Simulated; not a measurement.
# V_O (site 2) (0) in a 40-atom cell of B2O3 (Cmc2_1), part 2 of 3

One charge state (0) of a vacancy in B2O3 (Cmc2_1), run in a cell of 40 host atoms with 1 O taken out.

Plane-wave PAW DFT, PBEsol and HSE06; relaxation and single points of a defect supercell.

So far: Set-up; The atoms on their starting sites, PBEsol.

### 3. Relaxing the atoms

Level of this step: plane-wave PAW DFT, PBEsol; relaxation of all atoms of a supercell.

Each atom starts 0.05 Å or so off its site in a random direction.

q0.relax/input.yaml reads:

```yaml
crystal:
  lattice:
    - [0.0, -4.62425029, -4.13440522]
    - [7.82613652, 0.0, -4.13440522]
    - [7.82613652, -4.62425029, 0.0]
  atoms:
    - { symbol: B, position: [0.05418, 0.378129, 0.287008] }
    - { symbol: B, position: [0.05418, 0.378129, 0.787008] }
    - { symbol: B, position: [0.55418, 0.878129, 0.287008] }
    - { symbol: B, position: [0.55418, 0.878129, 0.787008] }
    - { symbol: B, position: [0.128129, 0.80418, 0.030683] }
    - { symbol: B, position: [0.128129, 0.80418, 0.530683] }
    - { symbol: B, position: [0.628129, 0.30418, 0.030683] }
    - { symbol: B, position: [0.628129, 0.30418, 0.530683] }
    - { symbol: B, position: [0.462992, 0.469317, 0.19582] }
    - { symbol: B, position: [0.462992, 0.469317, 0.69582] }
    - { symbol: B, position: [0.962992, 0.969317, 0.19582] }
    - { symbol: B, position: [0.962992, 0.969317, 0.69582] }
    - { symbol: B, position: [0.219317, 0.212992, 0.121871] }
    - { symbol: B, position: [0.219317, 0.212992, 0.621871] }
    - { symbol: B, position: [0.719317, 0.712992, 0.121871] }
    - { symbol: B, position: [0.719317, 0.712992, 0.621871] }
    - { symbol: O, position: [0.127588, 0.372402, 0.127598] }
    - { symbol: O, position: [0.127588, 0.372402, 0.627598] }
    - { symbol: O, position: [0.627588, 0.872402, 0.127598] }
    - { symbol: O, position: [0.627588, 0.872402, 0.627598] }
    - { symbol: O, position: [0.122402, 0.877588, 0.122412] }
    - { symbol: O, position: [0.122402, 0.877588, 0.622412] }
    - { symbol: O, position: [0.622402, 0.377588, 0.122412] }
    - { symbol: O, position: [0.622402, 0.377588, 0.622412] }
    - { symbol: O, position: [0.460547, 0.120849, 0.169746] }
    - { symbol: O, position: [0.460547, 0.120849, 0.669746] }
    - { symbol: O, position: [0.960547, 0.620849, 0.169746] }
    - { symbol: O, position: [0.960547, 0.620849, 0.669746] }
    - { symbol: O, position: [0.370849, 0.710547, 0.498859] }
    - { symbol: O, position: [0.370849, 0.710547, 0.998859] }
    - { symbol: O, position: [0.870849, 0.210547, 0.498859] }
    - { symbol: O, position: [0.870849, 0.210547, 0.998859] }
    - { symbol: O, position: [0.080254, 0.001141, 0.289453] }
    - { symbol: O, position: [0.080254, 0.001141, 0.789453] }
    - { symbol: O, position: [0.580254, 0.501141, 0.289453] }
    - { symbol: O, position: [0.580254, 0.501141, 0.789453] }
    - { symbol: O, position: [0.251141, 0.330254, 0.379151] }
    - { symbol: O, position: [0.251141, 0.330254, 0.879151] }
    - { symbol: O, position: [0.751141, 0.830254, 0.379151] }
    - { symbol: O, position: [0.751141, 0.830254, 0.879151] }
  supercell: [1, 1, 1]
  defects: [{ vacancy: 28 }]
basis:
  ecutwfc: 420
  xc_grid: 2
hamiltonian:
  xc: pbesol
kpoints:
  mp_grid: { grid: [1, 1, 1] }
scf:
  occupations: { method: fixed }
  max_iter: 80
output:
  forces: true
  charged_corrections:
    epsilon: [3.12, 2.97, 3.02]
    static_epsilon: [6.32, 6.24, 6.26]
    defect_position: [0.370849, 0.710547, 0.498859]
relax:
  f_tol: 0.02
  max_steps: 60
  random_displacement: { amplitude: 0.05, seed: 25 }
checkpoint:
  write: "../q0.relax.run"
  compress: false
  write_wavefunctions: true
  write_every: 100000
```

Run with:

```sh
$ dft run input.yaml --threads 4 --pin off --max-ram 9420MiB --backend cpu --events-out ev --progress --plain --runs-dir out
```

Numbers of over 12 decimals in the logs are rounded to 6 here.

What it wrote:

```text
[...]
Crystal: 39 atoms, lattice volume = 299.248 Å³
Basis set: ecut = 420 eV, 5865 PW (Γ), exchange–correlation on 90×120×128 points (8 copies of the dense FFT grid, shifted against one another)
Bands: 132, of which v1, the nominal top of the filled ones, is band 93 counted from 1 (92 counted from 0)
Symmetry: 1 space group operations
k-points: 1
[...]
SCF iter   1: F=—  HF=-15372.768089 eV  |F-HF|=—  |Δ(HF+E_count)|=         —  Δρ=1.18e-2  dr2=4.94e-1  ethr=1.77e-3  ⟨swp⟩=5.0  Hψ=441  notcnv=0  defer=37
[...]
SCF iter   6: F=-15372.610733 eV  HF=-15372.610729 eV  |F-HF|=4.03e-6  |Δ(HF+E_count)|=   2.32e-5  Δρ=5.54e-5  dr2=8.37e-6  ethr=5.38e-9  ⟨swp⟩=3.0  Hψ=498  notcnv=0
SCF 1 converged in 6 iterations: F = -15372.610733 eV  dr2 = 8.37e-6
[...]
relax step   1: F+E_penalty+E_count = -15372.61073313 eV  Δ(F+E_penalty+E_count) = +0.000e0 eV  max|allowed force component| = 2.562e0 eV/Å  Δτ_max = 0.0000 Å  (6 SCF iters, dr2 threshold 1.00e-5 eV, accepted)
[...]
relax step   2: F+E_penalty+E_count = -15373.82561420 eV  Δ(F+E_penalty+E_count) = -1.215e0 eV  max|allowed force component| = 1.498e0 eV/Å  Δτ_max = 0.1159 Å  (6 SCF iters, dr2 threshold 1.00e-4 eV, accepted)
relax step   3: F+E_penalty+E_count = -15374.25941414 eV  Δ(F+E_penalty+E_count) = -4.338e-1 eV  max|allowed force component| = 5.859e-1 eV/Å  Δτ_max = 0.1322 Å  (6 SCF iters, dr2 threshold 1.00e-4 eV, accepted)
relax step   4: F+E_penalty+E_count = -15374.32586835 eV  Δ(F+E_penalty+E_count) = -6.645e-2 eV  max|allowed force component| = 2.245e-1 eV/Å  Δτ_max = 0.0417 Å  (5 SCF iters, dr2 threshold 5.25e-5 eV, accepted)
relax step   5: F+E_penalty+E_count = -15374.34026620 eV  Δ(F+E_penalty+E_count) = -1.440e-2 eV  max|allowed force component| = 1.302e-1 eV/Å  Δτ_max = 0.0372 Å  (5 SCF iters, dr2 threshold 7.40e-6 eV, accepted)
relax step   6: F+E_penalty+E_count = -15374.34172695 eV  Δ(F+E_penalty+E_count) = -1.461e-3 eV  max|allowed force component| = 1.276e-1 eV/Å  Δτ_max = 0.0172 Å  (5 SCF iters, dr2 threshold 2.49e-6 eV, accepted)
relax step   7: F+E_penalty+E_count = -15374.34294335 eV  Δ(F+E_penalty+E_count) = -1.216e-3 eV  max|allowed force component| = 1.937e-2 eV/Å  Δτ_max = 0.0080 Å  (4 SCF iters, dr2 threshold 5.48e-6 eV, accepted)
[...]
relax step   8: F+E_penalty+E_count = -15374.34294352 eV  Δ(F+E_penalty+E_count) = -1.618e-7 eV  max|allowed force component| = 1.936e-2 eV/Å  Δτ_max = 0.0000 Å  (3 SCF iters, accepted)
NSCF: frozen V_eff on 1 k-points
the band table was solved once a step of the walk had ended and its energy, with any forces and stress, was formed, with the checks that follow a solve (766 applications of the Hamiltonian). They found nothing against the state; [...]
SCF converged after 3 iterations
Free energy (F): -15374.342944 eV
[...]
Internal energy: -15374.342944 eV  (E = F + TS)
E sigma→0 (E₀):  -15374.342944 eV
Fermi energy:    6.602978 eV
[...]
--- Forces (eV/Å), atoms counted from 1 ---
  atom   1  B      0.00114599     0.00147772    -0.00268836
  atom   2  B     -0.00213172     0.00767432     0.00367729
  atom   3  B      0.01367689    -0.00465839    -0.00600885
  atom   4  B      0.00484008    -0.00306250    -0.00089849
  atom   5  B     -0.00122316     0.00238659     0.00112201
  atom   6  B      0.00575871     0.01935462     0.00363315
  atom   7  B      0.00359704    -0.00053811     0.00102419
  atom   8  B     -0.00799232     0.00220662    -0.00470654
  atom   9  B     -0.00004114     0.00086090    -0.00054104
  atom  10  B      0.00663842    -0.00932479    -0.00363628
  atom  11  B     -0.00923320     0.00672026    -0.00299560
  atom  12  B      0.00696744     0.00185769     0.00519257
  atom  13  B      0.00049309    -0.00286371     0.00394381
  atom  14  B     -0.00038285     0.00185671     0.00669845
  atom  15  B     -0.00492101    -0.00022606     0.00147517
  atom  16  B     -0.00042563     0.00704268    -0.00056442
  atom  17  O     -0.00109405     0.00257921    -0.00091196
  atom  18  O      0.00172733    -0.00093183    -0.00173175
  atom  19  O     -0.00702905     0.00442927    -0.00137748
  atom  20  O     -0.00182051    -0.00290088     0.00145802
  atom  21  O      0.00507951    -0.00051255     0.00257156
  atom  22  O     -0.01386444    -0.00647218    -0.00274783
  atom  23  O      0.00205545     0.00016758    -0.00016195
  atom  24  O      0.00141048     0.00702690    -0.00520719
[...]
atom  32  O     -0.00042697    -0.00888342    -0.00003748
  atom  33  O     -0.00037119    -0.00118543    -0.00372913
  atom  34  O      0.00010244    -0.00110724     0.00099665
  atom  35  O      0.00058826    -0.00196553    -0.00271197
  atom  36  O     -0.00194317    -0.00150964     0.00160955
  atom  37  O      0.00076729    -0.00370365    -0.00508962
  atom  38  O     -0.00241794    -0.00512875     0.00495682
  atom  39  O      0.00062942     0.00270025     0.00119825
  max |Σ_I F_I| component: 4.16e-5 eV/Å
--- Band table (eV) ---
[...]
--- Relaxed structure (8 steps of the walk, 8 accepted, 0 SCFs on fresh bases) ---
  F+E_penalty+E_count = -15374.34294352 eV   max|allowed force component| = 1.936e-2 eV/Å
  atoms:
    - { symbol: B, position: [0.052813, 0.376465, 0.289276] }
    - { symbol: B, position: [0.057578, 0.383557, 0.781486] }
    - { symbol: B, position: [0.538733, 0.865554, 0.307637] }
    - { symbol: B, position: [0.555322, 0.877706, 0.790115] }
    - { symbol: B, position: [0.127231, 0.801855, 0.032850] }
    - { symbol: B, position: [0.140454, 0.805542, 0.525607] }
    - { symbol: B, position: [0.629295, 0.302735, 0.030537] }
    - { symbol: B, position: [0.626067, 0.305113, 0.530919] }
    - { symbol: B, position: [0.463518, 0.466794, 0.196250] }
    - { symbol: B, position: [0.463134, 0.489553, 0.680742] }
    - { symbol: B, position: [0.961780, 0.971416, 0.194076] }
    - { symbol: B, position: [0.965175, 0.966709, 0.697979] }
    - { symbol: B, position: [0.222191, 0.217182, 0.117381] }
    - { symbol: B, position: [0.220056, 0.212047, 0.622495] }
    - { symbol: B, position: [0.714501, 0.708825, 0.129577] }
    - { symbol: B, position: [0.723010, 0.717619, 0.618785] }
    - { symbol: O, position: [0.122507, 0.370384, 0.130683] }
    - { symbol: O, position: [0.127091, 0.371734, 0.626925] }
    - { symbol: O, position: [0.606442, 0.852845, 0.153559] }
    - { symbol: O, position: [0.633220, 0.872239, 0.631005] }
    - { symbol: O, position: [0.116845, 0.876440, 0.123847] }
    - { symbol: O, position: [0.126011, 0.876206, 0.621033] }
    - { symbol: O, position: [0.622000, 0.377865, 0.119955] }
    - { symbol: O, position: [0.614512, 0.394751, 0.608490] }
    - { symbol: O, position: [0.458972, 0.122257, 0.167801] }
    - { symbol: O, position: [0.459855, 0.119960, 0.673873] }
    - { symbol: O, position: [0.958747, 0.619180, 0.173578] }
    - { symbol: O, position: [0.969036, 0.625598, 0.661492] }
    - { symbol: O, position: [0.370949, 0.709194, 1.000802] }
    - { symbol: O, position: [0.870714, 0.208356, 0.503865] }
    - { symbol: O, position: [0.872621, 0.214400, 0.995464] }
    - { symbol: O, position: [0.090306, -0.000715, 0.284758] }
    - { symbol: O, position: [0.081827, -0.001156, 0.790672] }
    - { symbol: O, position: [0.582670, 0.495208, 0.290023] }
    - { symbol: O, position: [0.580554, 0.509872, 0.781122] }
    - { symbol: O, position: [0.252600, 0.326880, 0.380306] }
    - { symbol: O, position: [0.253598, 0.344728, 0.867877] }
    - { symbol: O, position: [0.745081, 0.837103, 0.379445] }
    - { symbol: O, position: [0.751153, 0.831510, 0.882929] }
```

Elapsed: 10 s, on 4 threads of Arm Neoverse V1, shared host; peak memory 0.47 GiB; 32 s of CPU time.

Step by step:

```csv
step,energy less that of the first step (eV),largest force component (eV/Å)
1,0.0000,2.5616
2,-1.2149,1.4979
3,-1.6487,0.5859
4,-1.7151,0.2245
5,-1.7295,0.1302
6,-1.7310,0.1276
7,-1.7322,0.0194
8,-1.7322,0.0194
```

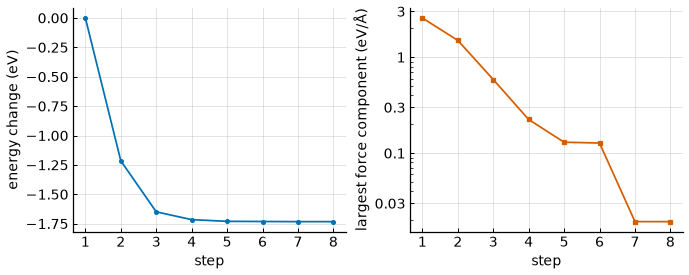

Energy and largest force along the relaxation.

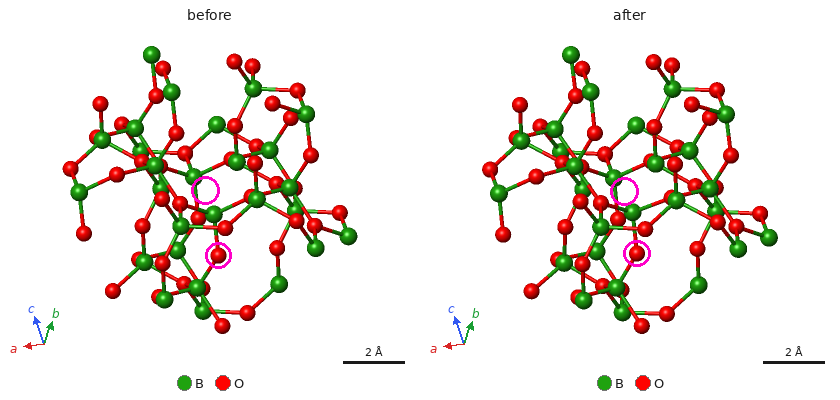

Before and after: the atoms that start within 5 Å of the centre. O19, which moves most, is ringed if it is among them. A ring with no atom in it marks the empty centre.

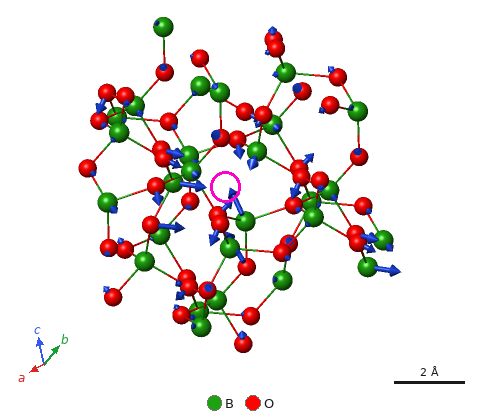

Displacements in the relaxation from the typed sites near the centre, exaggerated, the mean shift taken out; the longest in the cell stands for 0.18 Å. A ring marks the centre wherever it is empty.

The atoms that moved most (Å, from the sites as typed, ahead of the random displacement, the mean shift of all atoms taken out):

```csv
atom,dx,dy,dz,length
O19,0.044,-0.023,0.170,0.177
B3,0.057,-0.025,0.117,0.133
B10,0.035,0.068,-0.083,0.113
O24,0.020,0.100,-0.037,0.108
O37,0.019,0.040,-0.069,0.082
B6,-0.035,-0.034,-0.055,0.074
O32,-0.057,-0.026,-0.032,0.070
O28,-0.033,-0.002,-0.053,0.063
```

Final coordinates:

```xyz
39
Lattice="0.0000 -4.6243 -4.1344 7.8261 0.0000 -4.1344 7.8261 -4.6243 0.0000" Properties=species:S:1:pos:R:3 pbc="T T T"
B     5.2102   -1.5819   -1.7748
B     9.1178   -3.8800   -1.8238
B     9.1816   -3.9138   -5.8059
B    13.0526   -6.2216   -5.9247
B     6.5325   -0.7403   -3.8412
B    10.4178   -3.0800   -3.9111
B     2.6082   -3.0512   -3.8534
B     6.5429   -5.3502   -3.8499
B     5.1891   -3.0509   -3.8463
B     9.1589   -5.2896   -3.9388
B     9.1213   -5.3450   -7.9926
B    13.0281   -7.6908   -7.9872
B     2.6183   -1.5703   -1.8165
B     6.5312   -3.8962   -1.7865
B     6.5614   -3.9032   -5.8846
B    10.4589   -6.2048   -5.9561
O     3.9214   -1.1708   -2.0378
O     7.8156   -3.4868   -2.0623
O     7.8763   -3.5144   -6.0333
O    11.7646   -5.8461   -6.2242
O     7.8284   -1.1130   -4.1066
O    11.7176   -3.4545   -4.1436
O     3.8960   -3.4310   -4.1338
O     7.8515   -5.6555   -4.1727
O     2.2700   -2.8984   -2.4030
O     6.2126   -5.2426   -2.3972
O     6.2042   -5.2362   -6.5238
O    10.0729   -7.5400   -6.5929
O    13.3827   -6.3433   -4.4657
O     5.5739   -6.3564   -4.4613
O     9.4686   -8.6385   -4.4942
O     2.2230   -1.7344   -0.3704
O     6.1789   -4.0347   -0.3335
O     6.1453   -4.0356   -4.4564
O    10.1035   -6.2967   -4.5083
O     5.5345   -2.9267   -2.3958
O     9.4900   -5.1860   -2.4737
O     9.5209   -5.2001   -6.5414
O    13.4174   -7.5564   -6.5434
```

The largest force component ends at 0.0194 eV/Å, within the tolerance of 0.02 eV/Å. The energy fell by 1.73 eV, counted from the randomly displaced start.

The atoms nearest to the centre after the run:

```csv
atom,distance (Å)
B3,1.369
B10,1.409
B6,1.452
O19,2.285
O37,2.312
O24,2.315
O22,2.346
O32,2.361
O35,2.363
O28,2.375
O38,2.383
```

### 4. Single point

The energy is taken again at one point at (¼, ¼, ¼), on the same structure. This run also reports how far each state near the gap is spread.

The sampling is now one point at (¼, ¼, ¼).

q0.quarter/input.yaml reads:

```yaml
crystal:
  checkpoint: "../q0.relax.run"
  host: checkpoint
basis:
  ecutwfc: 420
  xc_grid: 2
hamiltonian:
  xc: pbesol
kpoints:
  mp_grid: { grid: [1, 1, 1], shift: [0.25, 0.25, 0.25] }
scf:
  occupations: { method: fixed }
  max_iter: 80
output:
  forces: true
  charged_corrections:
    epsilon: [3.12, 2.97, 3.02]
    static_epsilon: [6.32, 6.24, 6.26]
    defect_position: [0.370849, 0.710547, 0.498859]
  eigenvalues: true
  eigenstates: { localisation: true }
  populations: true
checkpoint:
  read: "../q0.relax.run"
  write: "../q0.quarter.run"
  compress: false
  write_wavefunctions: false
  write_every: 100000
```

What it wrote:

```text
[...]
crystal.checkpoint: the structure is that of <dir>, a `relax` run, at its step 8: its result, under pbesol at a charge of 0 e; 39 atoms read, 0 with a starting moment; crystal.structure_sha256 for this input is
[...]
Crystal: 39 atoms, lattice volume = 299.248 Å³
Basis set: ecut = 420 eV, 5865 PW (Γ), exchange–correlation on 90×120×128 points (8 copies of the dense FFT grid, shifted against one another)
Bands: 132, of which v1, the nominal top of the filled ones, is band 93 counted from 1 (92 counted from 0)
Symmetry: 1 space group operations
[...]
k-points: 1
[...]
SCF iter   7: F=-15374.449949 eV  HF=-15374.449949 eV  |F-HF|=3.93e-9  |Δ(HF+E_count)|=   5.76e-8  Δρ=2.29e-6  dr2=1.57e-8  ethr=5.38e-11  ⟨swp⟩=16.0  Hψ=792  notcnv=0
SCF 1 converged in 7 iterations: F = -15374.449949 eV  dr2 = 1.57e-8
[...]
SCF converged after 7 iterations
Free energy (F): -15374.449949 eV
[...]
[... 3 atoms left out ...]
  atom  28  O     -0.06520358     0.06006609     0.05305745
  [... 3 atoms left out ...]
  atom  32  O      0.16738020    -0.00051262    -0.31027396
  [... 2 atoms left out ...]
  atom  35  O     -0.03223394    -0.05272509     0.23324319
  [... 1 atom left out ...]
  atom  37  O      0.03762217    -0.02904846     0.05151986
  [... 2 atoms left out ...]
  max |Σ_I F_I| component: 3.66e-5 eV/Å
--- Band table (eV) ---
[...]
--- Löwdin populations: 39 sites ---
  site symbol       q [e]
     0      B      2.4060
     1      B      2.4056
     2      B      2.5949
[...]
5      B      2.5393
[...]
9      B      2.5450
[...]
18      O      6.3832
[...]
21      O      6.3834
  [... 1 atom left out ...]
    23      O      6.3765
  [... 3 atoms left out ...]
    27      O      6.2985
  [... 3 atoms left out ...]
    31      O      6.2994
  [... 2 atoms left out ...]
    34      O      6.3040
  [... 1 atom left out ...]
    36      O      6.2985
  [... 2 atoms left out ...]
  spilling = 0.007287 (of n_electrons = 186.000000)
[key lines of the parts left out:]
Fermi energy:    6.684022 eV
```

Elapsed: 4.5 s, on 4 threads; peak memory 0.54 GiB; 13 s of CPU time.

Under PBEsol at one point at (¼, ¼, ¼) the largest force component on this structure is 0.31 eV/Å, so it isn't at rest in these settings.

From eigenstates.tsv, first k-point; energies on the run's zero. The participation number counts the atoms that a state is spread over, of 39; bands count from 0.

```csv
spin,band,energy (eV),occupation,participation,largest share on,share
both,87,5.064,2.00,13.4,O17,0.18
both,88,5.109,2.00,14.6,O23,0.13
both,89,5.175,2.00,16.2,O20,0.13
both,90,5.301,2.00,12.7,O18,0.13
both,91,5.359,2.00,13.0,O17,0.15
both,92,6.684,2.00,9.8,B3,0.18
both,93,11.715,0.00,5.5,B6,0.35
both,94,12.166,0.00,6.3,B3,0.30
both,95,14.060,0.00,25.1,B10,0.08
both,96,14.388,0.00,30.6,B14,0.06
both,97,14.528,0.00,31.9,B9,0.06
```

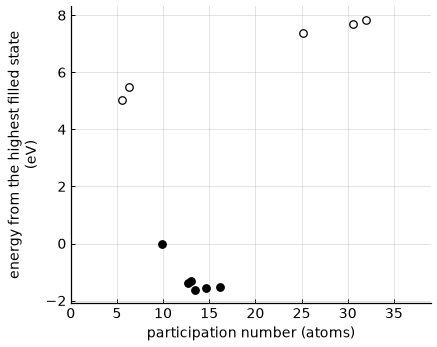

States next to the filling edge at the first k-point: energy against spread. Filled marks are occupied, open marks empty.

Under PBEsol at one point at (¼, ¼, ¼), the highest filled state is spread over 10 of 39 atoms, and the lowest empty one, 5.03 eV above it, is spread over 6 of 39 atoms.

Löwdin populations of the atoms near the centre, and their excess over far atoms of the same element, which can also hold differences between inequivalent host sites (the log counts sites from 0):

```csv
atom,distance from the centre (Å),electrons,excess
B3,1.37,2.595,0.188
B10,1.41,2.545,0.138
B6,1.45,2.539,0.132
O19,2.29,6.383,0.051
O37,2.31,6.299,-0.034
O24,2.32,6.377,0.044
O22,2.35,6.383,0.051
O32,2.36,6.299,-0.033
```

### 5. Single point

The relaxed structure is kept and the sampling changed to a 2×2×2 shifted mesh.

The sampling is now a 2×2×2 shifted mesh.

q0.mesh/input.yaml reads:

```yaml
crystal:
  checkpoint: "../q0.relax.run"
  host: checkpoint
basis:
  ecutwfc: 420
  xc_grid: 2
hamiltonian:
  xc: pbesol
kpoints:
  mp_grid: { grid: [2, 2, 2], shift: [0.5, 0.5, 0.5] }
scf:
  occupations: { method: fixed }
  max_iter: 80
output:
  forces: true
  charged_corrections:
    epsilon: [3.12, 2.97, 3.02]
    static_epsilon: [6.32, 6.24, 6.26]
    defect_position: [0.370849, 0.710547, 0.498859]
  eigenvalues: true
checkpoint:
  read: "../q0.relax.run"
  write: "../q0.mesh.run"
  compress: false
  write_wavefunctions: false
  write_every: 100000
```

What it wrote:

```text
[...]
Crystal: 39 atoms, lattice volume = 299.248 Å³
Basis set: ecut = 420 eV, 5865 PW (Γ), exchange–correlation on 90×120×128 points (8 copies of the dense FFT grid, shifted against one another)
Bands: 132, of which v1, the nominal top of the filled ones, is band 93 counted from 1 (92 counted from 0)
Symmetry: 1 space group operations
[...]
k-points: 4 of 8 (time reversal used)
[...]
SCF iter   7: F=-15374.563410 eV  HF=-15374.563410 eV  |F-HF|=1.39e-9  |Δ(HF+E_count)|=   1.97e-7  Δρ=3.49e-6  dr2=3.39e-8  ethr=5.38e-11  ⟨swp⟩=15.5  Hψ=3147  notcnv=0
SCF 1 converged in 7 iterations: F = -15374.563410 eV  dr2 = 3.39e-8
[...]
SCF converged after 7 iterations
Free energy (F): -15374.563410 eV
[...]
Internal energy: -15374.563410 eV  (E = F + TS)
E sigma→0 (E₀):  -15374.563410 eV
Fermi energy:    6.823307 eV
[...]
--- Forces (eV/Å), atoms counted from 1 ---
  atom   1  B      0.04332906    -0.06071006     0.04321579
  atom   2  B      0.04652481    -0.09308726     0.02821413
  atom   3  B      0.01091293    -0.06914568    -0.05043073
  [... 2 atoms left out ...]
  atom   6  B     -0.04132875     0.17140805    -0.00862233
  [... 3 atoms left out ...]
  atom  10  B      0.07471819    -0.05902808     0.16614469
  [... 8 atoms left out ...]
  atom  19  O      0.04130021     0.04546440    -0.10487526
  [... 2 atoms left out ...]
  atom  22  O      0.05873724    -0.02817092    -0.05043715
  [... 1 atom left out ...]
  atom  24  O      0.01723225    -0.04459650    -0.03540167
  [... 3 atoms left out ...]
  atom  28  O     -0.06956698     0.06719811     0.02185889
  [... 3 atoms left out ...]
  atom  32  O      0.20852584    -0.00816511    -0.07485109
  [... 2 atoms left out ...]
  atom  35  O      0.11603687    -0.28500229     0.00020864
  [... 1 atom left out ...]
  atom  37  O     -0.01524101    -0.06993427     0.17453206
  [... 2 atoms left out ...]
  max |Σ_I F_I| component: 5.54e-5 eV/Å
--- Band table (eV) ---
[...]
[... further k-points left out ...]
```

Run time: 9.5 s. Hardware: 4 threads; peak memory 0.99 GiB; 36 s of CPU time.

Under PBEsol at a 2×2×2 shifted mesh the largest force component on this structure is 0.33 eV/Å, so it isn't at rest in these settings. Filled and empty levels lie 4.84 eV apart.

(Continued in part 3 of 3.)

[Logs are printed without paths, hosts, clocks, repeated set-up lines and the standing remarks that a program may print on its own settings, such as how far it seeks lower states.]

[Hosts, paths, dates, database ids (printed as entryN), source tags and the programs' standing remarks are cut or masked in the printed files.]

[A defect's name tells the site on which it was built; relaxed atoms can leave that site.]

[For some hosts the program warned that the k-mesh of the response run may be too coarse for force constants and the static dielectric constant; such warnings are not shown here.]
